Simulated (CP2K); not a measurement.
System: V.

```cif
data_structure
_symmetry_space_group_name_H-M 'P 1'
_symmetry_Int_Tables_number 1
_cell_length_a 5.2459
_cell_length_b 2.6229
_cell_length_c 2.6229
_cell_angle_alpha 109.471
_cell_angle_beta 109.471
_cell_angle_gamma 109.471
_cell_volume 27.78
loop_
_atom_site_label
_atom_site_type_symbol
_atom_site_fract_x
_atom_site_fract_y
_atom_site_fract_z
_atom_site_occupancy
V1 V 0.00000 0.00000 0.00000 1
V2 V 0.50000 0.00000 0.00000 1
```

Space group Im-3m; computed pressure about −5 GPa in this cell; spin-polarised, but the moments vanished.

Theory: Kohn-Sham DFT of a periodic cell, PBE, GTH-PBE with UZH-DZVP basis (CP2K).

Predict the electron localisation function of the up spins between the atoms.

V–V (2.62 Å): the ELF is about 0.10 at the midpoint.

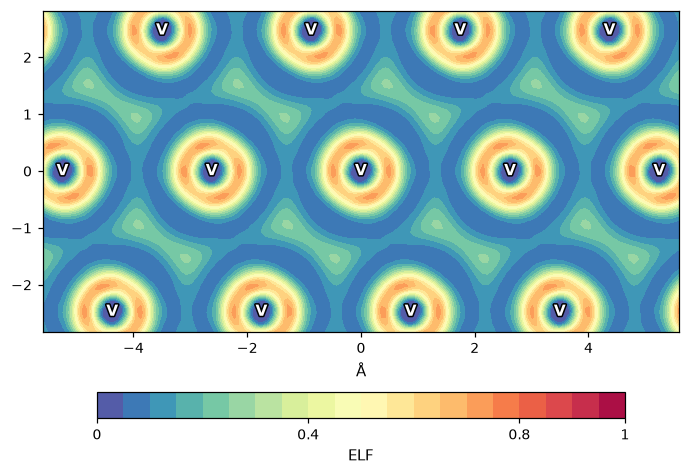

Computed electron localisation function of the up spins on the (010) plane of the calculation cell. 

Core electrons are replaced by pseudopotentials, and the valence fields are smoothed inside the atomic spheres.

The PBE single point behind this (2 atoms in its input) took 4.2 min of wall time on one thread of Arm Neoverse V1. The command was `OMP_NUM_THREADS=1 cp2k.psmp -i v_scf.inp -o v_scf.out`. The host was shared with other jobs.
